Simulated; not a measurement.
**AlF2H2N: a spread of methods and bases**

How do the results and run time of AlF2H2N respond when the settings are drawn wide?

Computed with an electronic-structure code, Gaussian basis. Level: the settings change from run to run.

### 1 The molecule

The geometry comes from an earlier relaxation with PBE0-D4 in a triple-zeta def2 set; it is a stationary point.

SMILES `[NH2][Al]([F])[F]`, 6 atoms, charge 0, spin multiplicity 1.

Atoms are counted from 1 here; the program's logs count them from 0.

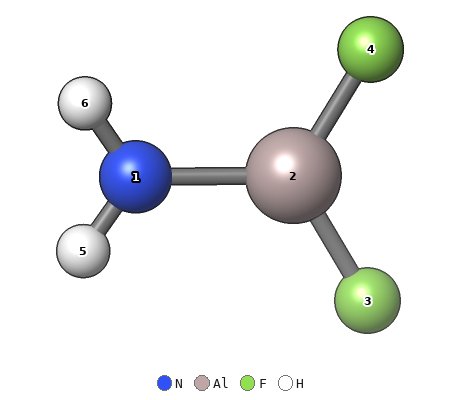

The geometry (nitrogen blue, aluminium light grey, fluorine green, hydrogen white); atoms are numbered from 1 in the order of the file.

Coordinates:

```mol
AlF2H2N
  3D, bonds by distance, orders not assigned

  6  5  0  0  0  0  0  0  0  0999 V2000
   -0.3525    0.8690   -0.1569 N   0  0
    0.2995   -0.7270    0.1135 Al  0  0
    1.4558   -0.9774    1.2492 F   0  0
   -0.2300   -2.0079   -0.7631 F   0  0
   -0.0696    1.6920    0.3476 H   0  0
   -1.0612    1.0872   -0.8366 H   0  0
  1  2  8  0
  2  3  8  0
  2  4  8  0
  1  5  8  0
  1  6  8  0
M  END
```

### 2 SPW92/cc-pVTZ

Set apart from the defaults: charge +1, multiplicity 2, coordinates scaled by 0.96, finite nuclei.

File in.yaml:

```yaml
crystal:
  periodic: [false, false, false]
  atoms:
    - {symbol: N, position_ang: [-0.338388, 0.834210, -0.150586]}
    - {symbol: Al, position_ang: [0.287554, -0.697954, 0.108961]}
    - {symbol: F, position_ang: [1.397572, -0.938320, 1.199186]}
    - {symbol: F, position_ang: [-0.220802, -1.927568, -0.732539]}
    - {symbol: H, position_ang: [-0.066862, 1.624350, 0.333739]}
    - {symbol: H, position_ang: [-1.018753, 1.043746, -0.803113]}
basis:
  gaussian: {orbitals: cc-pVTZ, nuclear_model: gaussian}
total_charge: 1
magnetization: {spin_polarized: true, initial_magnetization: 1}
hamiltonian: {xc: {name: SPW92}}
output: {forces: true}
```

Started as:

```console
> dft run in.yaml --threads 4 --pin off --events-out ev --progress --plain --max-ram 10444MiB
```

Standard output:

```text
Functional definition: SPW92
  name "SPW92"
  cite "Dirac, Proc. Camb. Phil. Soc. 26, 376 (1930) doi:10.1017/S0305004100016108"
  cite "Slater, Phys. Rev. 81, 385 (1951) doi:10.1103/PhysRev.81.385"
  cite "Perdew & Wang, Phys. Rev. B 45, 13244 (1992) doi:10.1103/PhysRevB.45.13244"
  exchange = slater_x
  correlation = pw_c
860 factors; their error is unknown
mean field evaluation 1: about -13454.7697 eV, gradient 8.4e1 eV
mean field evaluation 2: about -13336.4236 eV, gradient 2.0e2 eV
mean field evaluation 4: about -13464.4612 eV, gradient 4.3e1 eV
mean field evaluation 8: about -13474.3074 eV, gradient 3.6e0 eV
mean field evaluation 16: about -13474.3600 eV, gradient 1.2e-1 eV
mean field evaluation 32: about -13472.7169 eV, gradient 1.6e1 eV
mean field -13474.36009432 eV, -495.1736002169 hartree, gradient 6.0e-6 eV, S^2 0.751949; 5 other end points of the search recorded, 0 dependent functions left out
the calculation of the forces begins
reference -13474.36013586 eV, -495.1736017435 hartree; 20, 19 occupied and 132, 133 virtual orbitals, 860 factors
Total energy: -13474.36013586 eV, -495.1736017435 hartree
Atom 0 at    -0.338388     0.834210    -0.150586 Å, force    -0.430935     1.054609    -0.179373 eV/Å
Atom 1 at     0.287554    -0.697954     0.108961 Å, force     1.495419    -3.660986     0.618264 eV/Å
Atom 2 at     1.397572    -0.938320     1.199186 Å, force     1.558435     0.223893     1.674147 eV/Å
Atom 3 at    -0.220802    -1.927568    -0.732539 Å, force    -1.081625    -1.389518    -1.476108 eV/Å
Atom 4 at    -0.066862     1.624350     0.333739 Å, force     0.957865     2.940897     1.746817 eV/Å
Atom 5 at    -1.018753     1.043746    -0.803113 Å, force    -2.499160     0.831105    -2.383748 eV/Å
Dipole moment:    -0.567236     1.386514    -0.234346 e Å
```

Run time: 2.4 s. Hardware: 4 threads of Arm Neoverse V1, shared host; peak memory 0.3 GiB.

Largest force 4.003 eV/Å, ⟨S²⟩ 0.752.

### 3 BLYP/x2c-TZVPPall

This run has coordinates scaled by 1.05.

File in.yaml:

```yaml
crystal:
  periodic: [false, false, false]
  atoms:
    - {symbol: N, position_ang: [-0.370112, 0.912417, -0.164703]}
    - {symbol: Al, position_ang: [0.314512, -0.763387, 0.119176]}
    - {symbol: F, position_ang: [1.528594, -1.026288, 1.311610]}
    - {symbol: F, position_ang: [-0.241502, -2.108277, -0.801214]}
    - {symbol: H, position_ang: [-0.073131, 1.776633, 0.365027]}
    - {symbol: H, position_ang: [-1.114261, 1.141597, -0.878405]}
basis:
  gaussian: {orbitals: x2c-TZVPPall}
hamiltonian: {xc: {name: BLYP}}
```

Same command.

Standard output:

```text
Functional definition: BLYP
  name "BLYP"
  cite "Becke, Phys. Rev. A 38, 3098 (1988) doi:10.1103/PhysRevA.38.3098"
  cite "Lee, Yang & Parr, Phys. Rev. B 37, 785 (1988) doi:10.1103/PhysRevB.37.785"
  parameter beta = 0.0042
  parameter a = 0.04918
  parameter b = 0.132
  parameter c = 0.2533
  parameter d = 0.349
  exchange = b88_x(beta = beta)
  correlation = lyp_c(a = a, b = b, c = c, d = d)
852 factors; their error is unknown
mean field evaluation 1: about -13563.2516 eV, gradient 9.6e1 eV
mean field evaluation 2: about -13495.9502 eV, gradient 1.9e2 eV
mean field evaluation 4: about -13578.6637 eV, gradient 1.1e1 eV
mean field evaluation 8: about -13578.8676 eV, gradient 1.4e-1 eV
mean field evaluation 16: about -13578.8586 eV, gradient 9.8e-5 eV
mean field -13578.85863238 eV, -499.0138506589 hartree, gradient 2.1e-5 eV, S^2 0.000000; 0 other end points of the search recorded, 0 dependent functions left out
reference -13578.85894525 eV, -499.0138621567 hartree; 20, 20 occupied and 143, 143 virtual orbitals, 852 factors
Total energy: -13578.85894525 eV, -499.0138621567 hartree
Relativity: scalar
```

It took 0.95 s on 4 threads of Arm Neoverse V1, shared host.

### 4 B3LYP/def2-TZVPD

This run has density fitting with def2-universal-jkfit, the search for lower states set to full.

File in.yaml:

```yaml
crystal:
  periodic: [false, false, false]
  atoms:
    - {symbol: N, position_ang: [-0.352488, 0.868969, -0.156860]}
    - {symbol: Al, position_ang: [0.299535, -0.727036, 0.113501]}
    - {symbol: F, position_ang: [1.455804, -0.977417, 1.249152]}
    - {symbol: F, position_ang: [-0.230002, -2.007883, -0.763061]}
    - {symbol: H, position_ang: [-0.069648, 1.692031, 0.347645]}
    - {symbol: H, position_ang: [-1.061201, 1.087235, -0.836576]}
basis:
  gaussian: {orbitals: def2-TZVPD, fitting: {mean_field: def2-universal-jkfit}}
hamiltonian: {xc: {name: B3LYP}}
scf: {lower_state_search: full}
```

The command is unchanged.

Standard output (excerpt; [...] marks lines left out):

```text
Functional definition: B3LYP
  name "B3LYP"
  cite "Stephens, Devlin, Chabalowski & Frisch, J. Phys. Chem. 98, 11623 (1994) doi:10.1021/j100096a001"
  cite "Becke, Phys. Rev. A 38, 3098 (1988) doi:10.1103/PhysRevA.38.3098"
  cite "Lee, Yang & Parr, Phys. Rev. B 37, 785 (1988) doi:10.1103/PhysRevB.37.785"
  cite "Vosko, Wilk & Nusair, Can. J. Phys. 58, 1200 (1980) doi:10.1139/p80-159"
[...]
395 factors; integrals over basis functions are off by at most 1.6e0 eV
[...]
mean field -13562.80156311 eV, -498.4237642473 hartree, gradient 1.4e-5 eV, S^2 0.000000; 0 other end points of the search recorded, 0 dependent functions left out
reference -13562.80183024 eV, -498.4237740642 hartree; 20, 20 occupied and 158, 158 virtual orbitals, 395 factors
Total energy: -13562.80183024 eV, -498.4237740642 hartree
```

Wall time 1.4 s (4 threads of Arm Neoverse V1, shared host); peak memory 0.26 GiB.

### 5 revPBE0/def2-TZVPP

This run has multiplicity 3, coordinates scaled by 1.25.

File in.yaml:

```yaml
crystal:
  periodic: [false, false, false]
  atoms:
    - {symbol: N, position_ang: [-0.440610, 1.086211, -0.196075]}
    - {symbol: Al, position_ang: [0.374419, -0.908795, 0.141876]}
    - {symbol: F, position_ang: [1.819755, -1.221771, 1.561440]}
    - {symbol: F, position_ang: [-0.287503, -2.509854, -0.953827]}
    - {symbol: H, position_ang: [-0.087061, 2.115039, 0.434556]}
    - {symbol: H, position_ang: [-1.326501, 1.359044, -1.045720]}
basis:
  gaussian: {orbitals: def2-TZVPP}
magnetization: {spin_polarized: true, initial_magnetization: 2}
hamiltonian: {xc: {name: revPBE0}}
output: {forces: true}
```

The command is unchanged.

Standard output (excerpt; [...] marks lines left out):

```text
Functional definition: revPBE0
  name "revPBE0"
  cite "Zhang & Yang, Phys. Rev. Lett. 80, 890 (1998) doi:10.1103/PhysRevLett.80.890"
  cite "Adamo & Barone, J. Chem. Phys. 110, 6158 (1999) doi:10.1063/1.478522"
  cite "Perdew, Burke & Ernzerhof, Phys. Rev. Lett. 77, 3865 (1996) doi:10.1103/PhysRevLett.77.3865"
[...]
885 factors; their error is unknown
[...]
mean field -13549.26880017 eV, -497.9264443819 hartree, gradient 6.3e-5 eV, S^2 2.006376; 0 other end points of the search recorded, 0 dependent functions left out
[...]
reference -13549.26884223 eV, -497.9264459276 hartree; 21, 19 occupied and 142, 144 virtual orbitals, 885 factors
Total energy: -13549.26884223 eV, -497.9264459276 hartree
Atom 0 at    -0.440610     1.086211    -0.196075 Å, force    -1.660198     4.057679    -0.681002 eV/Å
Atom 1 at     0.374419    -0.908795     0.141876 Å, force     1.507079    -3.684948     0.624033 eV/Å
Atom 2 at     1.819755    -1.221771     1.561440 Å, force    -2.568880     0.688783    -2.490080 eV/Å
Atom 3 at    -0.287503    -2.509854    -0.953827 Å, force     1.090507     2.925480     1.877819 eV/Å
Atom 4 at    -0.087061     2.115039     0.434556 Å, force    -1.419981    -3.357263    -2.335546 eV/Å
Atom 5 at    -1.326501     1.359044    -1.045720 Å, force     3.051473    -0.629731     3.004777 eV/Å
Dipole moment:    -0.635953     1.555552    -0.263261 e Å
```

Wall time 2.2 s (4 threads of Arm Neoverse V1, shared host); peak memory 0.36 GiB.

Largest force 4.437 eV/Å, dipole 8.17 D, ⟨S²⟩ 2.006.

### 6 PBE-QIDH/pcseg-2

Set apart from the defaults: unrestricted orbitals, density fitting with def2-universal-jkfit, high accuracy.

File in.yaml:

```yaml
crystal:
  periodic: [false, false, false]
  atoms:
    - {symbol: N, position_ang: [-0.352488, 0.868969, -0.156860]}
    - {symbol: Al, position_ang: [0.299535, -0.727036, 0.113501]}
    - {symbol: F, position_ang: [1.455804, -0.977417, 1.249152]}
    - {symbol: F, position_ang: [-0.230002, -2.007883, -0.763061]}
    - {symbol: H, position_ang: [-0.069648, 1.692031, 0.347645]}
    - {symbol: H, position_ang: [-1.061201, 1.087235, -0.836576]}
basis:
  gaussian: {orbitals: pcseg-2, fitting: {mean_field: def2-universal-jkfit}}
magnetization: {spin_polarized: true, initial_magnetization: 0}
hamiltonian: {xc: {name: PBE-QIDH}}
accuracy: high
output: {forces: true}
```

The command is unchanged.

Standard output (excerpt; [...] marks lines left out):

```text
Functional definition: PBE-QIDH
  name "PBE-QIDH"
  cite "Brémond, Sancho-García, Pérez-Jiménez & Adamo, J. Chem. Phys. 141, 031101 (2014) doi:10.1063/1.4890314"
  cite "Perdew, Burke & Ernzerhof, Phys. Rev. Lett. 77, 3865 (1996) doi:10.1103/PhysRevLett.77.3865"
[...]
395 factors; integrals over basis functions are off by at most 8.8e-1 eV
[...]
mean field -13540.74740772 eV, -497.6132889855 hartree, gradient 6.8e-8 eV, S^2 0.000000; 0 other end points of the search recorded, 0 dependent functions left out
8 core orbitals not correlated: weight in the atoms' cores, before any rotation towards them, 1.000 or more for the frozen orbitals, at most 0.000 for the correlated occupied ones
reference -13540.74740932 eV, -497.6132890441 hartree; 12, 12 occupied and 132, 132 virtual orbitals, 395 factors
second order -23.36642191 eV of doubles, -0.00000000 eV of singles
[...]
Total energy: -13548.53621662 eV, -497.8995224331 hartree
Atom 0 at    -0.352488     0.868969    -0.156860 Å, force    -0.041324     0.099939    -0.015605 eV/Å
Atom 1 at     0.299535    -0.727036     0.113501 Å, force     0.072205    -0.172889     0.027960 eV/Å
Atom 2 at     1.455804    -0.977417     1.249152 Å, force    -0.204632     0.048213    -0.198991 eV/Å
Atom 3 at    -0.230002    -2.007883    -0.763061 Å, force     0.090242     0.228976     0.152817 eV/Å
Atom 4 at    -0.069648     1.692031     0.347645 Å, force    -0.097493    -0.186584    -0.149523 eV/Å
Atom 5 at    -1.061201     1.087235    -0.836576 Å, force     0.181002    -0.017656     0.183342 eV/Å
Dipole moment:    -0.199823     0.487248    -0.082093 e Å
```

It took 14 s on 4 threads of Arm Neoverse V1, shared host; peak memory 0.4 GiB.

Largest force 0.290 eV/Å, dipole 2.56 D, ⟨S²⟩ 0.000.

### 7 r2SCANh/def2-TZVP

This run has unrestricted orbitals, coordinates scaled by 0.96, density fitting with cc-pVTZ-jkfit, D3(BJ) with three-body dispersion.

File in.yaml:

```yaml
crystal:
  periodic: [false, false, false]
  atoms:
    - {symbol: N, position_ang: [-0.338388, 0.834210, -0.150586]}
    - {symbol: Al, position_ang: [0.287554, -0.697954, 0.108961]}
    - {symbol: F, position_ang: [1.397572, -0.938320, 1.199186]}
    - {symbol: F, position_ang: [-0.220802, -1.927568, -0.732539]}
    - {symbol: H, position_ang: [-0.066862, 1.624350, 0.333739]}
    - {symbol: H, position_ang: [-1.018753, 1.043746, -0.803113]}
basis:
  gaussian: {orbitals: def2-TZVP, fitting: {mean_field: cc-pVTZ-jkfit}}
magnetization: {spin_polarized: true, initial_magnetization: 0}
hamiltonian: {xc: {name: r2SCANh}, dispersion: d3bjatm}
output: {forces: true}
```

Launched as before.

Standard output (excerpt; [...] marks lines left out):

```text
Functional definition: r2SCANh
  name "r2SCANh"
  cite "Bursch, Neugebauer, Ehlert & Grimme, J. Chem. Phys. 156, 134105 (2022) doi:10.1063/5.0086040"
  cite "Furness, Kaplan, Ning, Perdew & Sun, J. Phys. Chem. Lett. 11, 8208 (2020) doi:10.1021/acs.jpclett.0c02405"
  cite "Furness, Kaplan, Ning, Perdew & Sun, J. Phys. Chem. Lett. 11, 9248 (2020) doi:10.1021/acs.jpclett.0c03077"
  parent r2scan
[...]
418 factors; integrals over basis functions are off by at most 8.4e-1 eV
[...]
mean field -13557.53959950 eV, -498.2303906513 hartree, gradient 3.9e-6 eV, S^2 0.000000; 0 other end points of the search recorded, 0 dependent functions left out
[...]
reference -13557.53961261 eV, -498.2303911329 hartree; 20, 20 occupied and 122, 122 virtual orbitals, 418 factors
Total energy: -13557.56041969 eV, -498.2311557792 hartree
Atom 0 at    -0.338388     0.834210    -0.150586 Å, force     0.015577    -0.038049     0.005393 eV/Å
Atom 1 at     0.287554    -0.697954     0.108961 Å, force    -0.027504     0.067158    -0.012388 eV/Å
Atom 2 at     1.397572    -0.938320     1.199186 Å, force     1.726832    -0.365420     1.699335 eV/Å
Atom 3 at    -0.220802    -1.927568    -0.732539 Å, force    -0.797427    -1.907803    -1.313869 eV/Å
Atom 4 at    -0.066862     1.624350     0.333739 Å, force     0.544464     1.734374     1.008708 eV/Å
Atom 5 at    -1.018753     1.043746    -0.803113 Å, force    -1.461941     0.509740    -1.387178 eV/Å
Dipole moment:    -0.188720     0.460264    -0.077551 e Å
```

Run time: 3.1 s. Hardware: 4 threads of Arm Neoverse V1, shared host; peak memory 0.25 GiB.

Largest force 2.450 eV/Å, dipole 2.42 D, ⟨S²⟩ 0.000.

### 8 HSE06/6-31G

This run has finite nuclei, D3(BJ) dispersion, high accuracy, the search for lower states set to light.

File in.yaml:

```yaml
crystal:
  periodic: [false, false, false]
  atoms:
    - {symbol: N, position_ang: [-0.352488, 0.868969, -0.156860]}
    - {symbol: Al, position_ang: [0.299535, -0.727036, 0.113501]}
    - {symbol: F, position_ang: [1.455804, -0.977417, 1.249152]}
    - {symbol: F, position_ang: [-0.230002, -2.007883, -0.763061]}
    - {symbol: H, position_ang: [-0.069648, 1.692031, 0.347645]}
    - {symbol: H, position_ang: [-1.061201, 1.087235, -0.836576]}
basis:
  gaussian: {orbitals: 6-31G, nuclear_model: gaussian}
hamiltonian: {xc: {name: HSE06}, dispersion: d3bj}
accuracy: high
scf: {lower_state_search: light}
```

Same command.

Standard output (excerpt; [...] marks lines left out):

```text
Functional definition: HSE06
  name "HSE06"
  cite "Heyd, Scuseria & Ernzerhof, J. Chem. Phys. 118, 8207 (2003) doi:10.1063/1.1564060"
  cite "Krukau, Vydrov, Izmaylov & Scuseria, J. Chem. Phys. 125, 224106 (2006) doi:10.1063/1.2404663"
  cite "Heyd & Scuseria, J. Chem. Phys. 120, 7274 (2004) doi:10.1063/1.1668634"
  cite "Ernzerhof & Perdew, J. Chem. Phys. 109, 3313 (1998) doi:10.1063/1.476928"
  cite "Perdew, Burke & Ernzerhof, Phys. Rev. Lett. 77, 3865 (1996) doi:10.1103/PhysRevLett.77.3865"
  parent pbe
[...]
  # The whole range is PBE's own exchange, as in plane waves. The composition of these papers is wPBEh.
[...]
989 factors; integrals over basis functions are off by at most 3.8e-9 eV
98 factors; integrals over basis functions are off by at most 8.0e-10 eV
[...]
mean field -13544.84139245 eV, -497.7637401494 hartree, gradient 1.3e-8 eV, S^2 0.000000; 0 other end points of the search recorded, 0 dependent functions left out
reference -13544.84139673 eV, -497.7637403064 hartree; 20, 20 occupied and 24, 24 virtual orbitals, 989 factors
Total energy: -13544.89097056 eV, -497.7655621111 hartree
```

Run time: 1.2 s. Hardware: 4 threads of Arm Neoverse V1, shared host.

### 9 SPW92/cc-pVTZ-DK

Options: multiplicity 3, restricted open-shell orbitals.

in.yaml, as its differences from that of step 8:

```diff
@@ -10,5 +10,5 @@
 basis:
-  gaussian: {orbitals: 6-31G, nuclear_model: gaussian}
-hamiltonian: {xc: {name: HSE06}, dispersion: d3bj}
-accuracy: high
-scf: {lower_state_search: light}
+  gaussian: {orbitals: cc-pVTZ-DK}
+magnetization: {spin_polarized: false, initial_magnetization: 2}
+hamiltonian: {xc: {name: SPW92}}
+output: {forces: true}
```

The command is unchanged.

Standard output (excerpt; [...] marks lines left out):

```text
Functional definition: SPW92
  name "SPW92"
  cite "Dirac, Proc. Camb. Phil. Soc. 26, 376 (1930) doi:10.1017/S0305004100016108"
  cite "Slater, Phys. Rev. 81, 385 (1951) doi:10.1103/PhysRev.81.385"
  cite "Perdew & Wang, Phys. Rev. B 45, 13244 (1992) doi:10.1103/PhysRevB.45.13244"
[...]
860 factors; their error is unknown
[...]
mean field -13497.47339039 eV, -496.0229981810 hartree, gradient 5.4e-6 eV, S^2 2.000000; 10 other end points of the search recorded, 0 dependent functions left out
[...]
reference -13497.47342921 eV, -496.0229996073 hartree; 21, 19 occupied and 131, 133 virtual orbitals, 860 factors
Total energy: -13497.47342921 eV, -496.0229996073 hartree
Relativity: scalar
Atom 0 at    -0.352488     0.868969    -0.156860 Å, force    -0.659850     1.618045    -0.274881 eV/Å
Atom 1 at     0.299535    -0.727036     0.113501 Å, force     1.337444    -3.283015     0.557753 eV/Å
Atom 2 at     1.455804    -0.977417     1.249152 Å, force     0.644544     0.123312     0.698056 eV/Å
Atom 3 at    -0.230002    -2.007883    -0.763061 Å, force    -0.465427    -0.555424    -0.626597 eV/Å
Atom 4 at    -0.069648     1.692031     0.347645 Å, force     0.570457     1.658224     1.016094 eV/Å
Atom 5 at    -1.061201     1.087235    -0.836576 Å, force    -1.427168     0.438858    -1.370425 eV/Å
Dipole moment:    -0.369267     0.904695    -0.153519 e Å
```

Run time: 5.5 s. Hardware: 4 threads of Arm Neoverse V1, shared host; peak memory 0.33 GiB.

Largest force 3.589 eV/Å, dipole 4.75 D.

### 10 CAM-B3LYP/aug-pcseg-2

This run has charge -1, multiplicity 2, D4 dispersion.

in.yaml, as its differences from that of step 9:

```diff
@@ -10,5 +10,5 @@
 basis:
-  gaussian: {orbitals: cc-pVTZ-DK}
-magnetization: {spin_polarized: false, initial_magnetization: 2}
-hamiltonian: {xc: {name: SPW92}}
-output: {forces: true}
+  gaussian: {orbitals: aug-pcseg-2}
+total_charge: -1
+magnetization: {spin_polarized: true, initial_magnetization: 1}
+hamiltonian: {xc: {name: CAM-B3LYP}, dispersion: d4}
```

The command is unchanged.

Standard output (excerpt; [...] marks lines left out):

```text
Functional definition: CAM-B3LYP
  name "CAM-B3LYP"
  cite "Yanai, Tew & Handy, Chem. Phys. Lett. 393, 51 (2004) doi:10.1016/j.cplett.2004.06.011"
  cite "Iikura, Tsuneda, Yanai & Hirao, J. Chem. Phys. 115, 3540 (2001) doi:10.1063/1.1383587"
  cite "Becke, Phys. Rev. A 38, 3098 (1988) doi:10.1103/PhysRevA.38.3098"
  cite "Lee, Yang & Parr, Phys. Rev. B 37, 785 (1988) doi:10.1103/PhysRevB.37.785"
  cite "Vosko, Wilk & Nusair, Can. J. Phys. 58, 1200 (1980) doi:10.1139/p80-159"
[...]
  # Exact exchange under (alpha + beta erf(omega r))/r, Becke's under what is left of 1/r.
[...]
1028 factors; their error is unknown
443 factors; integrals over basis functions are off by at most 2.4e-5 eV
[...]
mean field -13560.69470271 eV, -498.3463385556 hartree, gradient 2.0e-5 eV, S^2 0.750450; 6 other end points of the search recorded, 0 dependent functions left out
reference -13560.69479006 eV, -498.3463417656 hartree; 21, 20 occupied and 213, 214 virtual orbitals, 1028 factors
Total energy: -13560.78031999 eV, -498.3494849326 hartree
```

Wall time 10 s (4 threads of Arm Neoverse V1, shared host); peak memory 0.85 GiB.

⟨S²⟩ 0.750.

### 11 The runs in one table

```csv
level,charge,multiplicity,geometry,functions,energy (eV),time
SPW92/cc-pVTZ,1,2,scaled,152,-13474.360,2.4 s
BLYP/x2c-TZVPPall,0,1,scaled,163,-13578.859,0.95 s
B3LYP/def2-TZVPD,0,1,relaxed,178,-13562.802,1.4 s
revPBE0/def2-TZVPP,0,3,scaled,163,-13549.269,2.2 s
PBE-QIDH/pcseg-2,0,1,relaxed,152,-13548.536,14 s
r2SCANh/def2-TZVP,0,1,scaled,142,-13557.560,3.1 s
HSE06/6-31G,0,1,relaxed,44,-13544.891,1.2 s
SPW92/cc-pVTZ-DK,0,3,relaxed,152,-13497.473,5.5 s
CAM-B3LYP/aug-pcseg-2,-1,2,relaxed,234,-13560.780,10 s
```

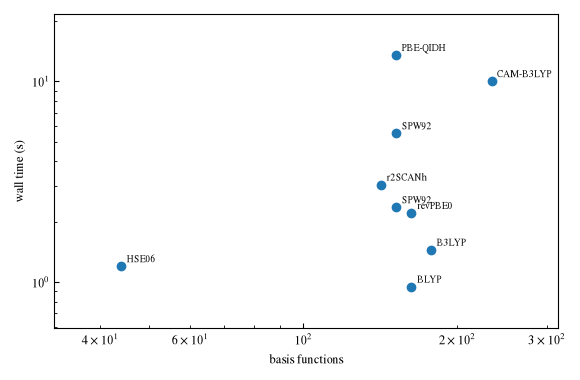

Wall time against the number of basis functions (shared host).

### 12 Outcome

| quantity | value |
| --- | --- |
| runs | 9 |
| quickest | BLYP/x2c-TZVPPall, 0.95 s |
| slowest | PBE-QIDH/pcseg-2, 14 s |
| spread of total energies, same state and geometry | 17.9 eV |

PBE-QIDH/pcseg-2 took 14 times as long as BLYP/x2c-TZVPPall. The jobs differ in tasks and options as well as level. The totals spread over 18 eV; they can't be compared across methods or bases. At the PBE0-D4/def2-TZVP geometry and in the same state, runs without warnings or point charges leave forces up to 0.29 eV/Å (PBE-QIDH/pcseg-2), against 2.5 eV/Å where the atoms were moved.
